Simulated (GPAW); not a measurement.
# Energy-loss spectra of K2S at finite momentum

What would EELS show for K2S at finite q?

Main program and level: GPAW 26.7.0; DFT, LDA, plane-wave PAW (GPAW data sets), scalar-relativistic, RPA, finite momentum transfer.

### 1. Starting point

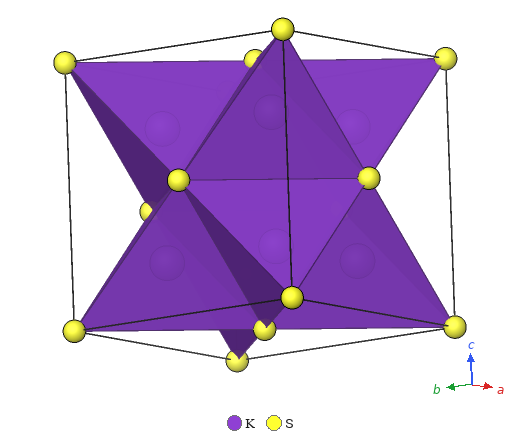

The cell as given, from a free direction (potassium purple, sulfur yellow). This picture shows the conventional cell, with its axes. Some periodic images of atoms are drawn too.

### 2. Ground state

First the ground state: is it a metal or has it a gap?

This step: DFT, LDA, plane-wave PAW (GPAW data sets), scalar-relativistic, ground state (GPAW 26.7.0).

The input, gs.py:

```python
from ase import Atoms
from ase.dft.bandgap import bandgap
from gpaw import GPAW, PW, FermiDirac

atoms = Atoms(['K', 'K', 'S'],
              cell=[[0.000000000000, 3.695500000000, 3.695500000000],
                    [3.695500000000, 0.000000000000, 3.695500000000],
                    [3.695500000000, 3.695500000000, 0.000000000000]],
              scaled_positions=[[0.750000000000, 0.750000000000, 0.750000000000],
                                [0.250000000000, 0.250000000000, 0.250000000000],
                                [0.000000000000, 0.000000000000, 0.000000000000]],
              pbc=[True, True, True])
atoms.calc = GPAW(mode=PW(500), xc='LDA', kpts={'size': (5, 5, 5), 'gamma': True},
                  occupations=FermiDirac(0.05), maxiter=150, txt='gs.txt')
print('energy (eV)', atoms.get_potential_energy())
print('Fermi level (eV)', atoms.calc.get_fermi_level())
print('valence electrons', atoms.calc.get_number_of_electrons())
print('gap (eV)', bandgap(atoms.calc, output=None)[0])
print('direct gap (eV)', bandgap(atoms.calc, direct=True, output=None)[0])
atoms.calc.write('gs.gpw')
```

Run with:

```bash
OMP_NUM_THREADS=1 python gs.py
```

Numbers of over 12 decimals in the logs are rounded to 6 here.

The program printed:

```text
__  _  _
 | _ |_)|_||  |
 |__||  | ||/\| - 26.7.0

Versions:
  Python: 3.12.14
  ASE:    3.29.0
  Numpy:  2.5.5
  Scipy:  1.18.1
  Libxc:  7.0.0

Input parameters:
  mode=PW(ecut=500.0),
  kpts=MonkhorstPack(size=(5, 5, 5), gamma=True),
  maxiter=150,
  occupations=Occupations(name='fermi-dirac', width=0.05, fixmagmom=False),
  xc=XC(name='LDA')

Diagonalizing LCAO Hamiltonian
Converting LCAO to pw mode

[...]
|         12 |         3.240 |     0.000 |
|         13 |         8.407 |     0.000 |

Gap: 2.133 eV
Transition (v -> c):
  (s=0, k=6, n=11, [0.40, 0.40, -0.20]) -> (s=0, k=0, n=12, [0.00, 0.00, 0.00])
Direct/indirect transitions are different
Direct gap: 2.331 eV
Transition at: (s=0, k=0, n=11, [0.00, 0.00, 0.00])

--- standard output ---
energy (eV) -10.773686
Fermi level (eV) 2.267536
valence electrons 24.0
gap (eV) 2.132833
direct gap (eV) 2.331072
[key lines of the parts left out:]
Converged in 9 steps
Free energy:     -10.773686
dipole moment: (-23.634880, -23.634880, -23.634880)  # |e|*Ang
```

Wall time 7.6 s (1 thread of Arm Neoverse V1, shared host); peak memory 0.15 GiB.

This step gave:

* energy: -10.77 eV
* Fermi energy: 2.268 eV
* gap on the k-mesh: 2.133 eV
* direct gap on the mesh: 2.331 eV
* electrons: 24

There is a gap, 2.13 eV on this mesh (points off the mesh can give less).

### 3. Bands for the response

The response needs many more empty bands than the density does.

This step: DFT, LDA, plane-wave PAW (GPAW data sets), scalar-relativistic, bands at fixed density (GPAW 26.7.0).

The input, nscf.py:

```python
from ase.dft.bandgap import bandgap
from gpaw import GPAW, FermiDirac

calc = GPAW('gs.gpw').fixed_density(kpts={'size': (16, 16, 16), 'gamma': True}, nbands=66, convergence={'bands': 60},
                                    occupations=FermiDirac(0.001), txt='nscf.txt')
print('gap (eV)', bandgap(calc, output=None)[0])
print('direct gap (eV)', bandgap(calc, direct=True, output=None)[0])
print('top band over the Fermi level (eV)', min(calc.get_eigenvalues(kpt=k)[59] for k in range(len(calc.get_ibz_k_points()))) - calc.get_fermi_level())
calc.write('full.gpw', mode='all')
```

Run with:

```bash
OMP_NUM_THREADS=1 python nscf.py
```

The program printed:

```text
Diagonalizing LCAO Hamiltonian
Converting LCAO to pw mode
convergence criteria:
- Maximum integral of absolute [eigenst]ate change: 4e-08 eV^2 / valence electron
maximum number of iterations: 150

SCF iterations
|iter     |      energy | eigst |  dens |
|iter:   1||             | +3.82 |       |
|iter:   2||             | +2.53 |       |
|iter:   3||             | +1.36 |       |
[...]
|iter:  13||             | -6.99 |       |
|iter:  14||             | -7.32 |       |
|iter:  15||             | -7.58c|       |
SCF steps: 15
  __  _  _
 | _ |_)|_||  |
 |__||  | ||/\| - 26.7.0

Versions:
  Python: 3.12.14
  ASE:    3.29.0
  Numpy:  2.5.5
  Scipy:  1.18.1
  Libxc:  7.0.0

Input parameters:
  mode=PW(ecut=500.0),
  convergence={'bands': 60},
  gpts=array([27, 27, 27]),
  kpts=MonkhorstPack(size=(16, 16, 16), gamma=True),
  maxiter=150,
  nbands=66,
  occupations=Occupations(name='fermi-dirac', width=0.001, fixmagmom=False),
  parallel={},
  xc=XC(name='LDA')

--- standard output ---
gap (eV) 2.123001
direct gap (eV) 2.331072
top band over the Fermi level (eV) 26.216219
```

The job ended after 11 min (1 thread; peak memory 0.63 GiB).

Read-outs, printed or worked out from the files:

| Quantity | Value |
| --- | --- |
| gap on the k-mesh | 2.123 eV |

### 4. Loss at finite momentum

The inverse dielectric function at finite momentum is what electrons and inelastic X-rays measure.

This step: DFT, LDA, plane-wave PAW (GPAW data sets), scalar-relativistic, RPA, finite momentum transfer (GPAW 26.7.0).

The input, eels.py:

```python
import numpy as np
from gpaw.response.df import DielectricFunction

df = DielectricFunction('full.gpw', frequencies={'type': 'nonlinear', 'domega0': 0.03, 'omega2': 8},
                        ecut=50,
                        eta=0.15,
                        nbands=60,
                        txt='df.txt')
for i, q_c in enumerate([[0.0000000000, 0.0625000000, 0.0000000000], [0.0000000000, 0.1875000000, 0.0000000000], [0.0000000000, 0.3125000000, 0.0000000000], [0.0000000000, 0.5000000000, 0.0000000000], [0.0000000000, 0.7500000000, 0.0000000000], [0.0000000000, 1.0000000000, 0.0000000000]]):
    df.get_eels_spectrum(xc='RPA', q_c=np.array(q_c), filename=f'eels_{i}.csv')
```

Run with:

```bash
OMP_NUM_THREADS=1 python eels.py
```

The program printed:

```text
Using integrator: PointIntegrator
NonLinearFrequencyDescriptor(from 0.000 to 59.990 eV, 488 points)
Nonperiodic BCs:  [False False False]
Using integrator: PointIntegrator
NonLinearFrequencyDescriptor(from 0.000 to 59.990 eV, 488 points)
Nonperiodic BCs:  [False False False]

Calculating chi0 body with:
    Ground state adapter containing:
    Number of spins: 1
    Number of kpoints: 4096
    Number of irreducible kpoints: 145
    Number of completely occupied states: 12
    Number of partially occupied states: 12

    Linear response parametrization:
    q_c: [0.0, 0.0625, 0.0]
    Number of frequency points: 488
    Planewave cutoff: 50.0
    Number of bands: 60
    Number of planewaves: 68
    Broadening (eta): 0.15

Integrating chi0 body.

Symmetries of q_c:
    Direct symmetries (Uq -> q): 6
    Indirect symmetries (TUq -> q): 0
In total 6 allowed symmetries.

816 groups of equivalent kpoints. 80.078125% reduction.

Integral kind: spectral function
```

It took 15 min on 1 thread; peak memory 0.38 GiB.

Numbers from this step:

| Property | Result |
| --- | --- |
| centre of weight of the strongest loss peak in the window | 10.05 eV |

The loss function −Im 1/ε(q,E) has structure finer than the step of the table below, so its rows give means over 2 eV, whole bins alone (the curve runs from 0 to 26.1 eV). Peaks (eV: height): q = 0.09 Å⁻¹ 10.0: 1.37, 15.9: 0.569, 21.1: 0.710, 23.3: 0.903; q = 0.28 Å⁻¹ 10.0: 1.16, 15.8: 0.565, 21.1: 0.674, 23.3: 0.895; q = 0.46 Å⁻¹ 10.0: 0.887, 15.8: 0.541, 21.2: 0.626, 23.3: 0.881; q = 0.74 Å⁻¹ 10.0: 0.540, 15.6: 0.483, 21.1: 0.573, 23.3: 0.750; q = 1.10 Å⁻¹ 11.1: 0.264, 15.3: 0.376, 21.1: 0.516, 23.2: 0.566.

The momentum lies along (0.58, -0.58, 0.58); shown as far as the bands summed reach, 26 eV. Table of loss function −Im 1/ε(q,E) by energy loss; means over each step:

| energy loss (eV) | q = 0.09 Å⁻¹ | q = 0.28 Å⁻¹ | q = 0.46 Å⁻¹ | q = 0.74 Å⁻¹ | q = 1.10 Å⁻¹ |
| --- | --- | --- | --- | --- | --- |
| 2 | 0.0215 | 0.0171 | 0.0116 | 0.00644 | 0.00374 |
| 4 | 0.140 | 0.138 | 0.131 | 0.107 | 0.0633 |
| 6 | 0.290 | 0.279 | 0.254 | 0.203 | 0.130 |
| 8 | 0.329 | 0.331 | 0.323 | 0.285 | 0.198 |
| 10 | 0.863 | 0.786 | 0.654 | 0.440 | 0.212 |
| 12 | 0.434 | 0.425 | 0.400 | 0.327 | 0.223 |
| 14 | 0.396 | 0.390 | 0.379 | 0.348 | 0.254 |
| 16 | 0.484 | 0.475 | 0.457 | 0.419 | 0.335 |
| 18 | 0.396 | 0.399 | 0.389 | 0.362 | 0.305 |
| 20 | 0.464 | 0.451 | 0.425 | 0.408 | 0.389 |
| 22 | 0.501 | 0.495 | 0.485 | 0.457 | 0.424 |
| 24 | 0.454 | 0.462 | 0.471 | 0.466 | 0.423 |

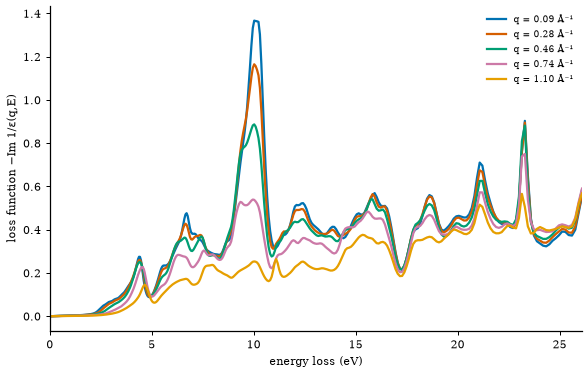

Loss function −Im 1/ε(q,E), plotted against energy loss.

### 5. Loss with ALDA

The adiabatic LDA kernel adds short-range exchange and correlation to the response; in crystals it binds no excitons.

This step: DFT, LDA, plane-wave PAW (GPAW data sets), scalar-relativistic, linear-response TDDFT with the ALDA kernel, finite momentum transfer (GPAW 26.7.0).

The input, eels.py:

```python
import numpy as np
from gpaw.response.df import DielectricFunction

df = DielectricFunction('full.gpw', frequencies={'type': 'nonlinear', 'domega0': 0.03, 'omega2': 8},
                        ecut=50,
                        eta=0.15,
                        nbands=60,
                        txt='df.txt')
for i, q_c in enumerate([[0.0000000000, 0.2500000000, 0.0000000000], [0.0000000000, 0.5000000000, 0.0000000000]]):
    df.get_eels_spectrum(xc='ALDA', q_c=np.array(q_c), filename=f'eels_{i}.csv')
```

Run with:

```bash
OMP_NUM_THREADS=1 python eels.py
```

The program printed:

```text
Using integrator: PointIntegrator
NonLinearFrequencyDescriptor(from 0.000 to 59.990 eV, 488 points)
Nonperiodic BCs:  [False False False]
Using integrator: PointIntegrator
NonLinearFrequencyDescriptor(from 0.000 to 59.990 eV, 488 points)
Nonperiodic BCs:  [False False False]

Calculating chi0 body with:
    Ground state adapter containing:
    Number of spins: 1
    Number of kpoints: 4096
    Number of irreducible kpoints: 145
    Number of completely occupied states: 12
    Number of partially occupied states: 12

    Linear response parametrization:
    q_c: [0.0, 0.25, 0.0]
    Number of frequency points: 488
    Planewave cutoff: 50.0
    Number of bands: 60
    Number of planewaves: 74
    Broadening (eta): 0.15

Integrating chi0 body.

Symmetries of q_c:
    Direct symmetries (Uq -> q): 6
    Indirect symmetries (TUq -> q): 0
In total 6 allowed symmetries.

816 groups of equivalent kpoints. 80.078125% reduction.

Integral kind: spectral function
```

Elapsed: 5.1 min, on 1 thread; peak memory 0.81 GiB.

The loss function −Im 1/ε(q,E) has structure finer than the step of the table below, so its rows give means over 1 eV, whole bins alone (the curve runs from 0 to 26.1 eV). Peaks (eV: height): q = 0.37 Å⁻¹ 4.3: 0.289, 9.8: 0.958, 15.6: 0.471, 21.1: 0.695, 23.2: 1.23; q = 0.74 Å⁻¹ 4.4: 0.300, 9.2: 0.582, 15.3: 0.441, 21.1: 0.652, 23.2: 0.923.

The momentum lies along (0.58, -0.58, 0.58); shown as far as the bands summed reach, 26 eV. Loss function −Im 1/ε(q,E) against energy loss; means over each step:

| energy loss (eV) | q = 0.37 Å⁻¹ | q = 0.74 Å⁻¹ |
| --- | --- | --- |
| 1 | 0.00268 | 0.00209 |
| 2 | 0.00911 | 0.00593 |
| 3 | 0.0574 | 0.0311 |
| 4 | 0.194 | 0.177 |
| 5 | 0.139 | 0.145 |
| 6 | 0.308 | 0.265 |
| 7 | 0.354 | 0.279 |
| 8 | 0.300 | 0.302 |
| 9 | 0.672 | 0.489 |
| 10 | 0.807 | 0.441 |
| 11 | 0.325 | 0.261 |
| 12 | 0.421 | 0.340 |
| 13 | 0.401 | 0.348 |
| 14 | 0.389 | 0.345 |
| 15 | 0.434 | 0.431 |
| 16 | 0.421 | 0.381 |
| 17 | 0.252 | 0.232 |
| 18 | 0.395 | 0.385 |
| 19 | 0.417 | 0.392 |
| 20 | 0.409 | 0.397 |
| 21 | 0.586 | 0.542 |
| 22 | 0.512 | 0.475 |
| 23 | 0.760 | 0.650 |
| 24 | 0.429 | 0.411 |
| 25 | 0.633 | 0.614 |

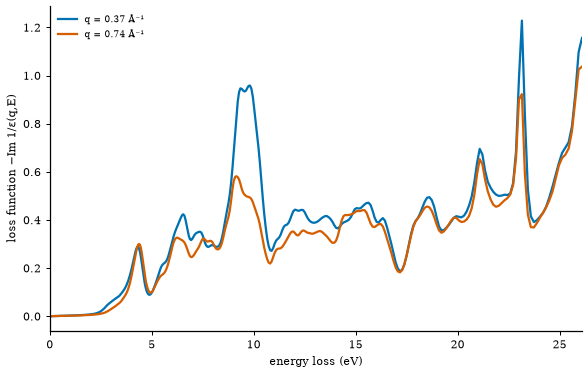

Loss function −Im 1/ε(q,E) against energy loss.

### 6. Results

| Item | Value |
| --- | --- |
| centre of weight of the strongest loss peak in the window (loss at finite momentum, q = 0.09 per Å) | 10.0 eV |

What this shows: At q = 0.09 Å⁻¹ the loss function has distinct maxima near 10.1 eV, 15.9 eV, 21.1 eV and 23.3 eV. Heights and fine structure depend on the k-mesh and the broadening typed. The window ends at 26 eV, and stronger loss can lie above it. Excitons are missing, and the LDA gap sets the onset of loss too low as a rule.

[Machine, clock and banner lines and Python warnings are left out of the logs.]

[Logs are printed without paths, hosts, clocks, repeated set-up lines and the standing remarks that a program may print on its own settings, such as how far it seeks lower states.]

[Hosts, paths, dates, database ids (printed as entryN), source tags and the programs' standing remarks are cut or masked in the printed files.]
